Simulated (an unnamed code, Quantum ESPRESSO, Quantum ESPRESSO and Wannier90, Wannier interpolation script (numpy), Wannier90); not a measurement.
## Spin Hall response of CdAu

How well does CdAu turn a charge current into a spin current?

Method: PBE, plane waves, spinors with spin–orbit coupling; Wannier interpolation, in Quantum ESPRESSO and Wannier90.

## 1. Starting point

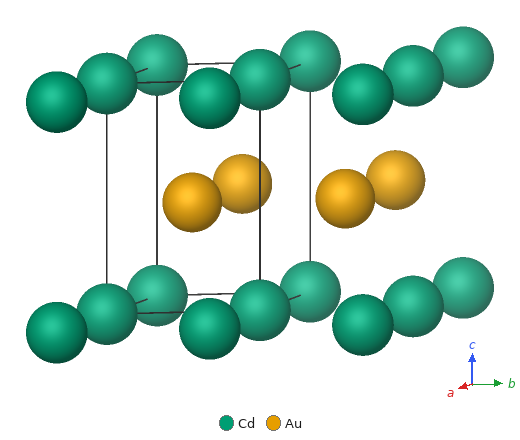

The cell as given, slightly off an axis (cadmium teal, gold orange). 2×2×1 cells are drawn. Some periodic images of atoms are drawn too.

The cell is taken from the Materials Project. The cell comes from a database of computed structures and need not be a phase that has been made.

## 2. The state with spin–orbit coupling

A spin Hall current needs spin–orbit coupling here, so the states are spinors from the start. The run fixes the density and the energy scale for the windows of the Wannier step.

scf.in

```
&control
  calculation = 'scf', prefix = 'w', outdir = './tmp', pseudo_dir = './pseudo'
/
&system
  ibrav = 0, nat = 2, ntyp = 2
  ecutwfc = 87
  occupations = 'smearing', smearing = 'fd', degauss = 0.003675
  nbnd = 55
  noncolin = .true., lspinorb = .true.
/
&electrons
  conv_thr = 1e-09, mixing_beta = 0.4, mixing_mode = 'plain', electron_maxstep = 100
/
CELL_PARAMETERS angstrom
 3.09033208 0.00000000 0.00000000
 -1.54516604 2.67630608 0.00000000
 0.00000000 0.00000000 4.60128205
ATOMIC_SPECIES
 Cd 1.0 Cd.upf
 Au 1.0 Au.upf
ATOMIC_POSITIONS crystal
 Cd 0.00000000 0.00000000 0.00000000
 Au 0.33333333 0.66666667 0.50000000
K_POINTS automatic
 8 8 5 0 0 0
```

Started as:

```bash
$ OMP_NUM_THREADS=1 mpirun -n 4 pw.x -nk 4 -in scf.in > scf.out
```

The program printed:

```text
[excerpt: banner, timings and solver notes left out]
Program PWSCF v.7.5 starts
     bravais-lattice index     =            0
     lattice parameter (alat)  =       5.8399  a.u.
     unit-cell volume          =     256.8126 (a.u.)^3
     number of atoms/cell      =            2
     number of atomic types    =            2
     number of electrons       =        39.00
     number of Kohn-Sham states=           55
     kinetic-energy cutoff     =      87.0000  Ry
     charge density cutoff     =     348.0000  Ry
     scf convergence threshold =      1.0E-09
     mixing beta               =       0.4000
     number of iterations used =            8  plain     mixing
     Exchange-correlation= PBE
                           (   1   4   3   4   0   0   0)
     Non magnetic calculation with spin-orbit
     celldm(1)=   5.839881  celldm(2)=   0.000000  celldm(3)=   0.000000
     celldm(4)=   0.000000  celldm(5)=   0.000000  celldm(6)=   0.000000
     crystal axes: (cart. coord. in units of alat)
               a(1) = (   1.000000   0.000000   0.000000 )
               a(2) = (  -0.500000   0.866025   0.000000 )
               a(3) = (   0.000000   0.000000   1.488928 )
     reciprocal axes: (cart. coord. in units 2 pi/alat)
               b(1) = (  1.000000  0.577350 -0.000000 )
               b(2) = (  0.000000  1.154701  0.000000 )
               b(3) = (  0.000000 -0.000000  0.671624 )
     PseudoPot. # 1 for Cd read from file:
     ./pseudo/Cd.upf
     Pseudo is Norm-conserving + core correction, Zval = 20.0
     Generated using ONCVPSP code by D. R. Hamann
     PseudoPot. # 2 for Au read from file:
     ./pseudo/Au.upf
     Pseudo is Norm-conserving + core correction, Zval = 19.0
     Generated using ONCVPSP code by D. R. Hamann
     atomic species   valence    mass     pseudopotential
     Cd               20.00     1.00000     Cd( 1.00)
     Au               19.00     1.00000     Au( 1.00)
     12 Sym. Ops. (no inversion) found
   Cartesian axes
     site n.     atom                  positions (alat units)
         1        Cd     tau(   1) = (   0.0000000   0.0000000   0.0000000  )
         2        Au     tau(   2) = (  -0.0000000   0.5773503   0.7444640  )
     number of k points=    30  Fermi-Dirac smearing, width (Ry)=  0.0037
                       cart. coord. in units 2pi/alat
        k(    1) = (   0.0000000   0.0000000   0.0000000), wk =   0.0031250
        k(    2) = (   0.0000000   0.0000000   0.1343248), wk =   0.0062500
[... cut ...]
   -44.5558 -44.5556 -44.5109 -44.5108 -35.0341 -35.0339 -34.9732 -34.9724
     8.1534   8.1784   8.2747   8.3099   8.6587   8.8012   8.9536   8.9815
     9.0350   9.1197  12.1890  12.3132  12.5101  12.6914  13.2481  13.4490
    13.8192  13.8373  13.9693  14.1436  17.2858  17.3003  17.4586  17.5501
    19.8503  19.9003  23.8167  24.1258  24.7016  24.8352  25.1891  25.2968
    26.6867  26.7032  27.8025  27.8703  28.8995  28.9989  36.7777
          k = 0.2500 0.5774 0.1343 (  3500 PWs)   bands (ev):
   -87.8358 -87.8358 -85.2517 -85.2517 -51.5159 -51.5158 -50.3556 -50.3556
   -44.5558 -44.5556 -44.5109 -44.5108 -35.0341 -35.0338 -34.9730 -34.9724
     8.1558   8.2286   8.2406   8.2904   8.7004   8.7963   8.9674   8.9882
     9.0659   9.1263  12.1727  12.3052  12.4586  12.5656  13.2663  13.4961
    13.8221  13.8471  13.9582  14.0791  17.4301  17.4833  17.8838  17.9253
    20.2919  20.3575  21.7305  21.8351  22.9832  23.0486  25.4537  25.5735
    28.0713  28.3495  28.9683  29.1794  30.9833  31.0281  36.8625
          k = 0.2500 0.5774 0.2686 (  3518 PWs)   bands (ev):
   -87.8358 -87.8358 -85.2518 -85.2518 -51.5159 -51.5158 -50.3557 -50.3557
   -44.5558 -44.5556 -44.5111 -44.5109 -35.0340 -35.0338 -34.9728 -34.9725
     8.1426   8.2031   8.2752   8.2998   8.7276   8.8351   8.9755   9.0133
     9.1235   9.1362  12.1471  12.2426  12.2967  12.3786  13.2610  13.3383
    13.8072  13.9594  14.1732  14.2551  17.7221  17.8215  18.9454  19.1052
    19.5974  19.8132  20.8307  21.0160  21.6780  21.7449  23.5876  23.7756
    31.0332  31.3579  31.6072  31.8593  33.7770  33.8674  36.0704
     the Fermi energy is    17.6435 ev
!    total energy              =    -646.03136869 Ry
     estimated scf accuracy    <          3.5E-10 Ry
     smearing contrib. (-TS)   =      -0.00041598 Ry
     internal energy E=F+TS    =    -646.03095271 Ry
     The total energy is F=E-TS. E is the sum of the following terms:
     one-electron contribution =    -258.70230283 Ry
     hartree contribution      =     146.83957772 Ry
     xc contribution           =     -99.15330957 Ry
     ewald contribution        =    -435.01491802 Ry
     convergence has been achieved in   9 iterations
     XML data file, charge density, pseudopotentials, collected wavefunctions
     Called by init_run:
     Called by electrons:
     Called by c_bands:
     Called by *egterg:
     Called by h_psi:
                                        0.00s GPU  (     323 calls)
     General routines
     Parallel routines
=------------------------------------------------------------------------------=
   JOB DONE.
=------------------------------------------------------------------------------=
=------------------------------------------------------------------------------=
   JOB DONE.
=------------------------------------------------------------------------------=
```

Run time: 26 s. Hardware: 4 MPI ranks of Intel Xeon 6975P-C (Granite Rapids), shared host.

Numbers from this step:

| Item | Value |
| --- | --- |
| Fermi energy | 17.64 eV |

The run, held to time reversal, converged; its Fermi energy lies at 17.64 eV on this program's zero.

## 3. Reference path

A path that lies mostly off the mesh serves as the test of the interpolation.

bands.in

```
&control
  calculation = 'bands', prefix = 'w', outdir = './tmp', pseudo_dir = './pseudo', verbosity = 'low'
/
&system
  ibrav = 0, nat = 2, ntyp = 2
  ecutwfc = 87
  occupations = 'smearing', smearing = 'fd', degauss = 0.003675
  nbnd = 55
  noncolin = .true., lspinorb = .true.
/
&electrons
  conv_thr = 1e-09, mixing_beta = 0.4, mixing_mode = 'plain', electron_maxstep = 100, diago_full_acc = .true.
/
CELL_PARAMETERS angstrom
 3.09033208 0.00000000 0.00000000
 -1.54516604 2.67630608 0.00000000
 0.00000000 0.00000000 4.60128205
ATOMIC_SPECIES
 Cd 1.0 Cd.upf
 Au 1.0 Au.upf
ATOMIC_POSITIONS crystal
 Cd 0.00000000 0.00000000 0.00000000
 Au 0.33333333 0.66666667 0.50000000
K_POINTS crystal_b
6
 0.00000000 0.00000000 0.00000000 10
 0.50000000 0.00000000 0.00000000 10
 0.33333333 0.33333333 0.00000000 10
 0.00000000 0.00000000 0.00000000 10
 0.00000000 0.00000000 0.50000000 10
 0.50000000 0.00000000 0.50000000 10
```

Started as:

```bash
$ OMP_NUM_THREADS=1 mpirun -n 4 pw.x -nk 4 -in bands.in > bands.out
```

The program printed:

```text
[excerpt: banner, timings and solver notes left out]
[banner, memory and clock lines left out]
     bravais-lattice index     =            0
     lattice parameter (alat)  =       5.8399  a.u.
     unit-cell volume          =     256.8126 (a.u.)^3
     number of atoms/cell      =            2
     number of atomic types    =            2
     number of electrons       =        39.00
     number of Kohn-Sham states=           55
     kinetic-energy cutoff     =      87.0000  Ry
     charge density cutoff     =     348.0000  Ry
     Exchange-correlation= PBE
[...]
-87.8361 -87.8361 -85.2523 -85.2523 -51.5147 -51.5147 -50.3550 -50.3550
   -44.5548 -44.5548 -44.5095 -44.5095 -35.0381 -35.0381 -34.9606 -34.9606
     7.9441   7.9441   8.0569   8.0569   8.8230   8.8230   9.1098   9.1098
     9.5269   9.5269  11.7043  11.7043  12.0224  12.0224  13.5415  13.5415
    14.2897  14.2897  15.2455  15.2455  16.1507  16.1507  17.1925  17.1925
    19.1219  19.1219  19.6628  19.6628  27.8043  27.8043  28.2304  28.2304
    29.8089  29.8089  30.5178  30.5178  31.5272  31.5272  32.0810
     XML data file, pseudopotentials, collected wavefunctions
                                        0.00s GPU  (     533 calls)
                                        0.00s GPU  (     533 calls)
```

Run time: 40 s. Hardware: 4 MPI ranks.

## 4. Non-self-consistent run

This interface needs every point of a uniform mesh, without symmetry, and many empty states for the outer window.

nscf.in

```
&control
  calculation = 'nscf', prefix = 'w', outdir = './tmp', pseudo_dir = './pseudo', verbosity = 'low'
/
&system
  ibrav = 0, nat = 2, ntyp = 2
  ecutwfc = 87
  occupations = 'smearing', smearing = 'fd', degauss = 0.003675
  nbnd = 90
  noncolin = .true., lspinorb = .true.
  nosym = .true., noinv = .true.
/
&electrons
  conv_thr = 1e-09, mixing_beta = 0.4, mixing_mode = 'plain', electron_maxstep = 100, diago_full_acc = .true.
/
CELL_PARAMETERS angstrom
 3.09033208 0.00000000 0.00000000
 -1.54516604 2.67630608 0.00000000
 0.00000000 0.00000000 4.60128205
ATOMIC_SPECIES
 Cd 1.0 Cd.upf
 Au 1.0 Au.upf
ATOMIC_POSITIONS crystal
 Cd 0.00000000 0.00000000 0.00000000
 Au 0.33333333 0.66666667 0.50000000
K_POINTS crystal
75
 0.0000000000 0.0000000000 0.0000000000 0.01333333
 0.0000000000 0.0000000000 0.3333333333 0.01333333
 0.0000000000 0.0000000000 0.6666666667 0.01333333
 ... (the rest of the uniform mesh)
```

Started as:

```bash
$ OMP_NUM_THREADS=1 mpirun -n 4 pw.x -nk 4 -in nscf.in > nscf.out
```

The program printed:

```text
[excerpt: banner, timings and solver notes left out]
[banner, memory and clock lines left out]
     bravais-lattice index     =            0
     lattice parameter (alat)  =       5.8399  a.u.
     unit-cell volume          =     256.8126 (a.u.)^3
     number of atoms/cell      =            2
     number of atomic types    =            2
     number of electrons       =        39.00
     number of Kohn-Sham states=           90
     kinetic-energy cutoff     =      87.0000  Ry
     charge density cutoff     =     348.0000  Ry
[...]
35.9727  36.1823  36.6802  36.8260  38.8322  38.9393  39.6713  39.7773
    42.0734  42.3839  43.0426  43.2136  44.1522  44.1762  44.3016  44.3387
    46.6026  46.6271  48.3185  48.4174  49.1612  49.3537  49.9633  49.9966
    50.2338  50.5259  51.7893  51.8439  52.6008  52.7854  53.9228  54.1551
    54.5300  54.5859
     the Fermi energy is    17.3734 ev
     (compare with:    17.6435 eV, computed in scf)
     XML data file, pseudopotentials, collected wavefunctions
                                        0.00s GPU  (     986 calls)
                                        0.00s GPU  (     986 calls)
```

Wall time 1.9 min (4 MPI ranks); 7.4 min of CPU time.

## 5. Overlaps, projections and spin matrices

Overlaps between neighbouring points give spreads and the position operator; the spin matrices serve the spin current.

pw2wan.in

```
&inputpp
  outdir = './tmp', prefix = 'w', seedname = 'w'
  write_mmn = .true., write_amn = .true., write_spn = .true., spn_formatted = .true.
/
```

Started as:

```bash
$ OMP_NUM_THREADS=1 mpirun -n 4 pw2wannier90.x -in pw2wan.in > pw2wannier90.out
```

The program printed:

```text
[excerpt: banner, timings and solver notes left out]
[banner, memory and clock lines left out]
     Reading nscf_save data
     ./tmp/w.save/
     IMPORTANT: XC functional enforced from input :
     Exchange-correlation= PBE
                           (   1   4   3   4   0   0   0)
     Any further DFT definition will be discarded
     Please, verify this is what you really want
     Reading collected, re-writing distributed wavefunctions
      Spin CASE ( non-collinear )
  Wannier mode is: standalone
  -----------------
  *** Reading nnkp
  -----------------
[...]
0.000000    0.000000    0.000000  1  1  1    1.000000
[... cut ...]
  *** Compute  A projections
  Number of local k points =       75
  AMN calculated
  ---------------
  *** Compute  M
  ---------------
  Number of local k points =       75
  MMN calculated
  ------------------
  *** Compute  Spin
  ------------------
  Number of local k points =       75
  SPIN calculated
  *** Orbital terms are not computed
  *** SHC terms are not computed
  ----------------
  *** Write bands
  ----------------
  *** Plot info is not printed
  *** Parity info is not printed
  ------------
  *** Stop pp
  ------------
     Internal routines:
     Internal routines:
```

It took 21 s on 4 MPI ranks.

## 6. Subspace and localisation

Wannier90 first disentangles the subspace, then fixes the gauge.

w.win

```
num_wann = 36
num_bands = 74
exclude_bands = 1-16
dis_win_max = 52.72
dis_froz_max = 20.64
dis_num_iter = 200
dis_conv_tol = 1e-7
dis_mix_ratio = 0.8
num_iter = 200
conv_tol = 1e-6
conv_window = 4
num_print_cycles = 50
guiding_centres = true
spinors = true
spn_formatted = true
write_u_matrices = true
begin projections
f=0.000000,0.000000,0.000000:s;p;d
f=0.333333,0.666667,0.500000:s;p;d
end projections
begin unit_cell_cart
ang
 3.09033208 0.00000000 0.00000000
 -1.54516604 2.67630608 0.00000000
 0.00000000 0.00000000 4.60128205
end unit_cell_cart
begin atoms_frac
Cd 0.00000000 0.00000000 0.00000000
Au 0.33333333 0.66666667 0.50000000
end atoms_frac
mp_grid = 5 5 3
begin kpoints
 0.0000000000 0.0000000000 0.0000000000
 0.0000000000 0.0000000000 0.3333333333
 0.0000000000 0.0000000000 0.6666666667
 ... (the rest of the uniform mesh)
end kpoints
```

Started as:

```bash
$ OMP_NUM_THREADS=1 mpirun -n 4 wannier90.x w > wannier90.out
```

The program printed:

```text
[excerpt: banners, tables of k-points and intermediate centres left out]
                                    SYSTEM
                                    ------
                              Lattice Vectors (Ang)
                    a_1     3.090332   0.000000   0.000000
                    a_2    -1.545166   2.676306   0.000000
                    a_3     0.000000   0.000000   4.601282
                   Unit Cell Volume:      38.05571  (Ang^3)
                        Reciprocal-Space Vectors (Ang^-1)
                    b_1     2.033175   1.173854  -0.000000
                    b_2     0.000000   2.347708   0.000000
                    b_3     0.000000  -0.000000   1.365529
 *----------------------------------------------------------------------------*
 |   Site       Fractional Coordinate          Cartesian Coordinate (Ang)     |
 +----------------------------------------------------------------------------+
 | cd   1   0.00000   0.00000   0.00000   |    0.00000   0.00000   0.00000    |
 | au   1   0.33333   0.66667   0.50000   |   -0.00000   1.78420   2.30064    |
 *----------------------------------------------------------------------------*
                                ------------
                                K-POINT GRID
                                ------------
             Grid size =  5 x  5 x  3      Total points =   75
 *---------------------------------- MAIN ------------------------------------*
 |  Number of Wannier Functions               :                36             |
 |  Number of Objective Wannier Functions     :                36             |
 |  Number of input Bloch states              :                74             |
[... cut ...]
  WF centre and spread    4  ( -0.001796,  0.056529,  0.554036 )     1.09451043
  WF centre and spread    5  ( -0.683200,  0.345002, -0.020704 )     1.05867369
  WF centre and spread    6  ( -0.683244,  0.345660, -0.018011 )     1.05882417
  WF centre and spread    7  (  0.020250, -0.779428,  0.015199 )     1.09581657
  WF centre and spread    8  (  0.020350, -0.778688,  0.014774 )     1.09520010
  WF centre and spread    9  ( -0.001821,  0.003058, -0.538419 )     1.07199339
  WF centre and spread   10  ( -0.001959,  0.002952, -0.540659 )     1.07589508
  WF centre and spread   11  (  0.001472,  0.004945,  0.008203 )     0.53174345
  WF centre and spread   12  (  0.001597,  0.004910,  0.006988 )     0.53159175
  WF centre and spread   13  (  0.000050, -0.043153,  0.012789 )     0.54134959
  WF centre and spread   14  (  0.000046, -0.039256,  0.010473 )     0.53917696
  WF centre and spread   15  (  0.027609,  0.205656, -0.011634 )     0.69551818
  WF centre and spread   16  (  0.027471,  0.206252, -0.010391 )     0.69611135
  WF centre and spread   17  ( -0.056002, -0.118270,  0.000732 )     0.63224440
  WF centre and spread   18  ( -0.055938, -0.118411,  0.000766 )     0.63240125
  WF centre and spread   19  (  0.050369,  1.205568,  2.442992 )     1.03945720
  WF centre and spread   20  (  0.050526,  1.205907,  2.156212 )     1.03990529
  WF centre and spread   21  (  0.019797,  1.455920,  1.764000 )     1.06503740
  WF centre and spread   22  (  0.019695,  1.454047,  2.836433 )     1.06485475
  WF centre and spread   23  ( -0.713464,  1.701636,  2.318388 )     1.12825747
  WF centre and spread   24  ( -0.713426,  1.701709,  2.282398 )     1.12821825
  WF centre and spread   25  ( -0.036357,  2.371521,  2.556892 )     1.06160526
  WF centre and spread   26  ( -0.036742,  2.372269,  2.046389 )     1.06145660
  WF centre and spread   27  (  0.007654,  1.731043,  2.919440 )     1.05634679
  WF centre and spread   28  (  0.007265,  1.733265,  1.682054 )     1.05626227
  WF centre and spread   29  ( -0.005192,  1.775364,  2.285823 )     0.80153587
  WF centre and spread   30  ( -0.005086,  1.775367,  2.316299 )     0.80159573
  WF centre and spread   31  ( -0.023416,  2.201847,  1.809807 )     1.06013015
  WF centre and spread   32  ( -0.022883,  2.200252,  2.792742 )     1.06042467
  WF centre and spread   33  (  0.709506,  1.805033,  2.307413 )     1.12237471
  WF centre and spread   34  (  0.709508,  1.805220,  2.293032 )     1.12237318
  WF centre and spread   35  ( -0.008832,  1.810183,  2.300519 )     0.78980580
  WF centre and spread   36  ( -0.008791,  1.810045,  2.300748 )     0.78979612
  Sum of centres and spreads (  0.002007, 32.111490, 41.413051 )    33.83756729
         Spreads (Ang^2)       Omega I      =    26.530775906
        ================       Omega D      =     0.015537476
                               Omega OD     =     7.291254081
    Final Spread (Ang^2)       Omega Total  =    33.837567463
 Writing checkpoint file w.chk... done
 *---------------------------------------------------------------------------*
 |                               PLOTTING                                    |
 *---------------------------------------------------------------------------*
 *===========================================================================*
 *===========================================================================*
 All done: wannier90 exiting
```

Numbers from this step:

```yaml
gauge_invariant_spread: 26.53 Å²
diagonal_spread: 0.01554 Å²
off_diagonal_spread: 7.291 Å²
total_spread: 33.84 Å²
```

(Continued in part 2 of 2.)

[Logs and program files are shortened in this print: banners, set-up blocks, solver, clock and traceback lines can be left out without a mark of their own.]

[Logs are printed without paths, hosts, clocks, repeated set-up lines and the standing remarks that a program may print on its own settings, such as how far it seeks lower states.]

[Hosts, paths, dates, database ids (printed as entryN), source tags and the programs' standing remarks are cut or masked in the printed files.]

[Where a cell is said to come from a database of computed structures, the database is the Materials Project.]

[Lattice constants of own cells that a recipe calls measured were typed without a cited source.]
